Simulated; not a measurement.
# Collinear magnetic orders of SrFe2As2, part 2 of 2

Aim: find out whether SrFe2As2 carries moments, and which collinear order costs least.

Plane-wave spin-polarised DFT; first run at PBE; each input names its own settings.

So far, largest site moment (μB): step 2 (run 1 (ferro ++)) 0.714; step 3 (order 2, typed as antiferro q=(1/2,0,1/2) +−−+) 1.94.

In doubt: couplings from runs with rigid moments are approximate, which bears on exchange couplings and what follows from them.

## (4) Run 3 (antiferro q=(0,0,1/2) +−+−)

Level of this step: PBE; plane-wave spin-polarised DFT, collinear, default PAW files, self-consistent single point.

The density is converged from the given moments; the state reached depends on that start.

This order needs a doubled cell of 10 atoms.

This run holds the same structure in another cell (a 13.503 → 6.751 Å, c 8.748 → 7.846 Å, α 39.6 → 73.3°, β 25.4 → 72.9°).

input.yaml reads:

```yaml
crystal:
  lattice:
    - [0.0, 2.78915, 6.14825]
    - [2.75875, 0.0, 6.14825]
    - [5.5175, 5.5783, 0.0]
  atoms:
    - { symbol: Sr, position: [0.0, 0.0, 0.0] }
    - { symbol: Sr, position: [0.0, 0.0, 0.5] }
    - { symbol: Fe, position: [0.75, 0.75, 0.375], spin: 2.8 }
    - { symbol: Fe, position: [0.75, 0.75, 0.875], spin: -2.8 }
    - { symbol: Fe, position: [0.25, 0.25, 0.125], spin: 2.8 }
    - { symbol: Fe, position: [0.25, 0.25, 0.625], spin: -2.8 }
    - { symbol: As, position: [0.3612, 0.3612, 0.3194] }
    - { symbol: As, position: [0.3612, 0.3612, 0.8194] }
    - { symbol: As, position: [0.6388, 0.6388, 0.1806] }
    - { symbol: As, position: [0.6388, 0.6388, 0.6806] }
magnetization:
  spin_polarized: true
kpoints:
  mp_grid: { grid: [10, 10, 5] }
hamiltonian:
  xc: pbe
scf:
  occupations: { method: fermi_dirac, width: 0.1 }
  lower_state_search: "off"
checkpoint:
  write: ground.run
  compress: false
  write_wavefunctions: false
  write_every: 100000
```

Started as:

```sh
$ dft run input.yaml --threads 4 --pin off --max-ram 8192MiB --backend cpu --events-out ev --progress --plain --runs-dir out
```

Numbers of over 12 decimals in the logs are rounded to 6 here.

Output:

```text
[...]
Crystal: 10 atoms, lattice volume = 189.233 Å³
Basis set: ecut = 420 eV, 3735 PW (Γ)
Bands: 94, of which v1, the nominal top of the filled ones, is band 72 counted from 1 (71 counted from 0)
Symmetry: 2 space group operations
[...]
k-points: 252 of 500
[...]
Starting moments: Σ|m| = 11.2 μB on 4 of 10 sites
[...]
Free energy (F): -44440.263736 eV
[...]
Internal energy: -44439.979594 eV  (E = F + TS)
E sigma→0 (E₀):  -44440.121665 eV
Entropy (-TS):   -0.284142 eV (-28.414 meV/atom)
Fermi energy:    12.618041 eV
[...]
[key lines of the parts left out:]
SCF converged after 16 iterations
Magnetization: 0.0000 μB (72.0000 up, 72.0000 down)
```

Elapsed: 86 s, on 4 threads of Arm Neoverse V2, shared host; peak memory 4.3 GiB; 5.7 min of CPU time.

Site moment by atom:

| atom | site moment (μB) |
| --- | --- |
| Sr1 | 0.00 |
| Sr2 | 0.00 |
| Fe3 | 1.76 |
| Fe4 | -1.76 |
| Fe5 | 1.76 |
| Fe6 | -1.76 |
| As7 | -0.02 |
| As8 | 0.02 |
| As9 | -0.02 |
| As10 | 0.02 |

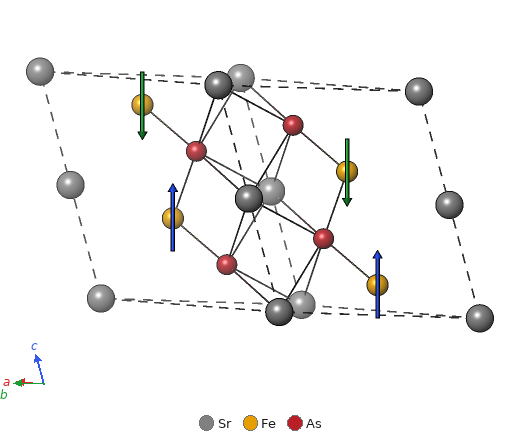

Site moment as arrows, the longest 1.76 μB. Up and down stand for the sign. Arrows give size and sign along the axis of quantisation, drawn up and down the page. The two directions have two colours. Bonds to atoms that aren't drawn are left out. Some periodic images of atoms are drawn too.

The run ends antiferromagnetic, with moments up to 1.76 μB, 24.5 meV an atom below the first run in free energy.

## (5) Order 4, typed as antiferro +−

input.yaml, the sections that differ from step 4:

```yaml
crystal:
  lattice:
    - [0.0, 2.78915, 6.14825]
    - [2.75875, 0.0, 6.14825]
    - [2.75875, 2.78915, 0.0]
  atoms:
    - { symbol: Sr, position: [0.0, 0.0, 0.0] }
    - { symbol: Fe, position: [0.75, 0.75, 0.75], spin: 2.8 }
    - { symbol: Fe, position: [0.25, 0.25, 0.25], spin: -2.8 }
    - { symbol: As, position: [0.3612, 0.3612, 0.6388] }
    - { symbol: As, position: [0.6388, 0.6388, 0.3612] }
kpoints:
  mp_grid: { grid: [10, 10, 10] }
# magnetization, hamiltonian, scf, checkpoint: as in step 4
```

Output:

```text
[...]
Crystal: 5 atoms, lattice volume = 94.616 Å³
Basis set: ecut = 420 eV, 1889 PW (Γ)
Bands: 47, of which v1, the nominal top of the filled ones, is band 36 counted from 1 (35 counted from 0)
Symmetry: 4 space group operations
[...]
k-points: 171 of 1000 (time reversal used)
[...]
Starting moments: Σ|m| = 5.6 μB on 2 of 5 sites
[...]
Per-site moments (μB) at R_I (Å): [(4.351592427352812e-8, 1.338161), (1.758511, 0.986317), (-1.758512, 0.986317), (-1.2294127605900152e-8, 0.986317), (-1.2294127852491414e-8, 0.986317)]
Free energy (F): -22220.125264 eV
[...]
Internal energy: -22219.967562 eV  (E = F + TS)
E sigma→0 (E₀):  -22220.046413 eV
Entropy (-TS):   -0.157701 eV (-31.540 meV/atom)
Fermi energy:    12.631778 eV
[...]
[key lines of the parts left out:]
SCF converged after 23 iterations
Magnetization: -0.0000 μB (36.0000 up, 36.0000 down)
```

Run time: 73 s. Hardware: 4 threads; peak memory 1.2 GiB; 4.8 min of CPU time.

The run ends antiferromagnetic, with moments up to 1.76 μB, 23.2 meV an atom below the first run in free energy.

## (6) Order 5, typed as antiferro q=(1/2,1/2,0) +−+−

The cell is doubled to 10 atoms to hold this order.

input.yaml, the sections that differ from step 5:

```yaml
crystal:
  lattice:
    - [0.0, 5.5783, 12.2965]
    - [2.75875, 2.78915, 12.2965]
    - [2.75875, 2.78915, 0.0]
  atoms:
    - { symbol: Sr, position: [0.0, 0.0, 0.0] }
    - { symbol: Sr, position: [0.5, 0.0, 0.0] }
    - { symbol: Fe, position: [0.0, 0.75, 0.75], spin: 2.8 }
    - { symbol: Fe, position: [0.5, 0.75, 0.75], spin: -2.8 }
    - { symbol: Fe, position: [0.0, 0.25, 0.25], spin: 2.8 }
    - { symbol: Fe, position: [0.5, 0.25, 0.25], spin: -2.8 }
    - { symbol: As, position: [0.0, 0.3612, 0.6388] }
    - { symbol: As, position: [0.5, 0.3612, 0.6388] }
    - { symbol: As, position: [0.0, 0.6388, 0.3612] }
    - { symbol: As, position: [0.5, 0.6388, 0.3612] }
kpoints:
  mp_grid: { grid: [5, 10, 10] }
# magnetization, hamiltonian, scf, checkpoint: as in step 5
```

Output:

```text
[...]
Crystal: 10 atoms, lattice volume = 189.233 Å³
Basis set: ecut = 420 eV, 3737 PW (Γ)
Bands: 94, of which v1, the nominal top of the filled ones, is band 72 counted from 1 (71 counted from 0)
Symmetry: 8 space group operations
[...]
k-points: 93 of 500
[...]
Starting moments: Σ|m| = 11.2 μB on 4 of 10 sites
[...]
Free energy (F): -44440.197022 eV
[...]
Internal energy: -44439.859497 eV  (E = F + TS)
E sigma→0 (E₀):  -44440.028260 eV
Entropy (-TS):   -0.337525 eV (-33.752 meV/atom)
Fermi energy:    12.609971 eV
[...]
[key lines of the parts left out:]
SCF converged after 17 iterations
Magnetization: 0.0000 μB (72.0000 up, 72.0000 down)
```

The job ended after 42 s (4 threads; peak memory 2.1 GiB; 2.8 min of CPU time).

The run ends antiferromagnetic, with moments up to 1.71 μB, 17.8 meV an atom below the first run in free energy.

## (7) Run 6 (antiferro q=(0,1/2,1/2) +−−+)

This order needs a doubled cell of 10 atoms.

This run holds the same structure in another cell (a 13.503 → 6.751 Å, b 12.907 → 13.478 Å, c 3.923 → 8.719 Å, α 72.3 → 25.5°, β 72.9 → 39.3°, γ 16.9 → 33.8°).

input.yaml, the sections that differ from step 6:

```yaml
crystal:
  lattice:
    - [0.0, 2.78915, 6.14825]
    - [5.5175, 0.0, 12.2965]
    - [5.5175, 2.78915, 6.14825]
  atoms:
    - { symbol: Sr, position: [0.0, 0.0, 0.0] }
    - { symbol: Sr, position: [0.0, 0.5, 0.0] }
    - { symbol: Fe, position: [0.75, 0.0, 0.75], spin: 2.8 }
    - { symbol: Fe, position: [0.75, 0.5, 0.75], spin: -2.8 }
    - { symbol: Fe, position: [0.25, 0.0, 0.25], spin: -2.8 }
    - { symbol: Fe, position: [0.25, 0.5, 0.25], spin: 2.8 }
    - { symbol: As, position: [0.3612, 0.8612, 0.6388] }
    - { symbol: As, position: [0.3612, 0.3612, 0.6388] }
    - { symbol: As, position: [0.6388, 0.1388, 0.3612] }
    - { symbol: As, position: [0.6388, 0.6388, 0.3612] }
kpoints:
  mp_grid: { grid: [10, 5, 10] }
# magnetization, hamiltonian, scf, checkpoint: as in step 6
```

Output:

```text
[...]
Crystal: 10 atoms, lattice volume = 189.233 Å³
Basis set: ecut = 420 eV, 3727 PW (Γ), FFT grids on a1−a3, −a1+a2−a3, a2−a3
Bands: 94, of which v1, the nominal top of the filled ones, is band 72 counted from 1 (71 counted from 0)
Symmetry: 8 space group operations
[...]
k-points: 93 of 500
[...]
Starting moments: Σ|m| = 11.2 μB on 4 of 10 sites
[...]
Free energy (F): -44440.471627 eV
[...]
Internal energy: -44440.294756 eV  (E = F + TS)
E sigma→0 (E₀):  -44440.383192 eV
Entropy (-TS):   -0.176872 eV (-17.687 meV/atom)
Fermi energy:    12.569210 eV
[...]
[key lines of the parts left out:]
SCF converged after 24 iterations
Magnetization: 0.0000 μB (72.0000 up, 72.0000 down)
```

The job ended after 50 s (4 threads; peak memory 2 GiB; 3.3 min of CPU time).

The run ends antiferromagnetic, with moments up to 1.96 μB, 45.3 meV an atom below the first run in free energy.

## (8) The states side by side

Lowest of the starts tried; no proof of the ground state. Ranking, by row:

| typed order | final state | order kept | energy over the lowest (meV an atom) | energy (meV a magnetic atom) | largest moment (μB) | net moment (μB a cell) | atoms |
| --- | --- | --- | --- | --- | --- | --- | --- |
| antiferro q=(1/2,0,1/2) +--+ | antiferromagnetic | yes | 0 | 0 | 1.944 | 0 | 10 |
| antiferro q=(0,1/2,1/2) +--+ | antiferromagnetic | yes | 2.145 | 5.363 | 1.956 | 0 | 10 |
| antiferro q=(0,0,1/2) +-+- | antiferromagnetic | yes | 22.93 | 57.34 | 1.762 | 0 | 10 |
| antiferro +- | antiferromagnetic | yes | 24.25 | 60.64 | 1.759 | 0 | 5 |
| antiferro q=(1/2,1/2,0) +-+- | antiferromagnetic | yes | 29.61 | 74.01 | 1.715 | 0 | 10 |
| ferro ++ | ferromagnetic | yes | 47.43 | 118.6 | 0.714 | 1.388 | 5 |

## (9) Do the couplings give these energies?

Couplings from a run on the lowest state (rigid moments), the nearest shells, then any above a tenth of the largest J:

| pair | distance (Å) | mean J (meV) | range within the shell (meV) |
| --- | --- | --- | --- |
| Fe–Fe | 2.76 | 1.60 | 0 |
| Fe–Fe | 2.79 | -24.0 | 0 |
| Fe–Fe | 3.92 | -10.8 | 0 |
| Fe–Fe | 5.52 | -1.07 | 0 |
| Fe–Fe | 5.58 | -2.77 | 0 |
| Fe–Fe | 6.15 | -2.21 | 0 |
| Fe–Fe | 6.18 | 0.157 | 0 |
| Fe–Fe | 6.22 | 1.72 | 0 |

With E = −Σ J e·e over ordered pairs, summed pair by pair out to 10.31 Å, the orders cost (meV a magnetic atom):

| typed order | self-consistent | from the couplings |
| --- | --- | --- |
| antiferro q=(1/2,0,1/2) +--+ | 0.0 | 0.0 |
| antiferro q=(0,1/2,1/2) +--+ | 5.4 | 109.9 |
| antiferro q=(0,0,1/2) +-+- | 57.3 | 79.2 |
| antiferro +- | 60.6 | 91.7 |
| antiferro q=(1/2,1/2,0) +-+- | 74.0 | 105.9 |
| ferro ++ | 118.6 | 175.5 |

## (10) Results

| Property | Result |
| --- | --- |
| lowest state found | antiferromagnetic (typed antiferro q=(1/2,0,1/2) +−−+) |
| largest site moment in that state | 1.94 μB |
| net moment a cell in that state | 0 μB |
| next state | antiferromagnetic, 5.36 meV a magnetic atom higher |

What this shows: Of the runs that finished, the antiferromagnetic state from the start «antiferro q=(1/2,0,1/2) +−−+» lies lowest, with moments up to 1.94 μB, 5.4 meV a magnetic atom below the next, another antiferromagnetic state. A coupling run on the lowest state with moments reads a negative rotation (-41 meV a cell at q = (0.00, -0.50, -0.50) of its cell, a point of a coarse mesh), so another order, collinear or not, may lie lower; for orders in the ranking the self-consistent energies outweigh this reading. The couplings rank the orders otherwise than the self-consistent runs; why was not tested.

Caveats: Only free energies at a smearing of 0.1 eV are compared; with states at the Fermi level the differences shift at zero width. Only 6 distinct collinear end states were compared; further patterns, canted and longer-period orders are not in the ranking. Computed site moments are spin alone, inside a sphere; measured ones hold the orbital part as well. The cell is a database entry; whether it is the phase that this substance takes at low temperature was not checked, so the results belong to this structure alone. The program's own search for lower states was off in the run that this rests on.

Calculation against experiment:

```
        quantity  measured             PBE
moment (Fe) (μB)      1.01  1.94 (+92.5 %)
```

Measured values from arxiv:0807.2608 (2008).

How well it matches: The moment is off by +92.5 %. No cell relaxation is part of this session.

[Logs and program files are shortened in this print: banners, set-up blocks, solver, clock and traceback lines can be left out without a mark of their own.]

[Logs are printed without paths, hosts, clocks, repeated set-up lines and the standing remarks that a program may print on its own settings, such as how far it seeks lower states.]

[Hosts, paths, dates, database ids (printed as entryN), source tags and the programs' standing remarks are cut or masked in the printed files.]

[Where a cell is said to come from a database of computed structures, the database is the Materials Project.]
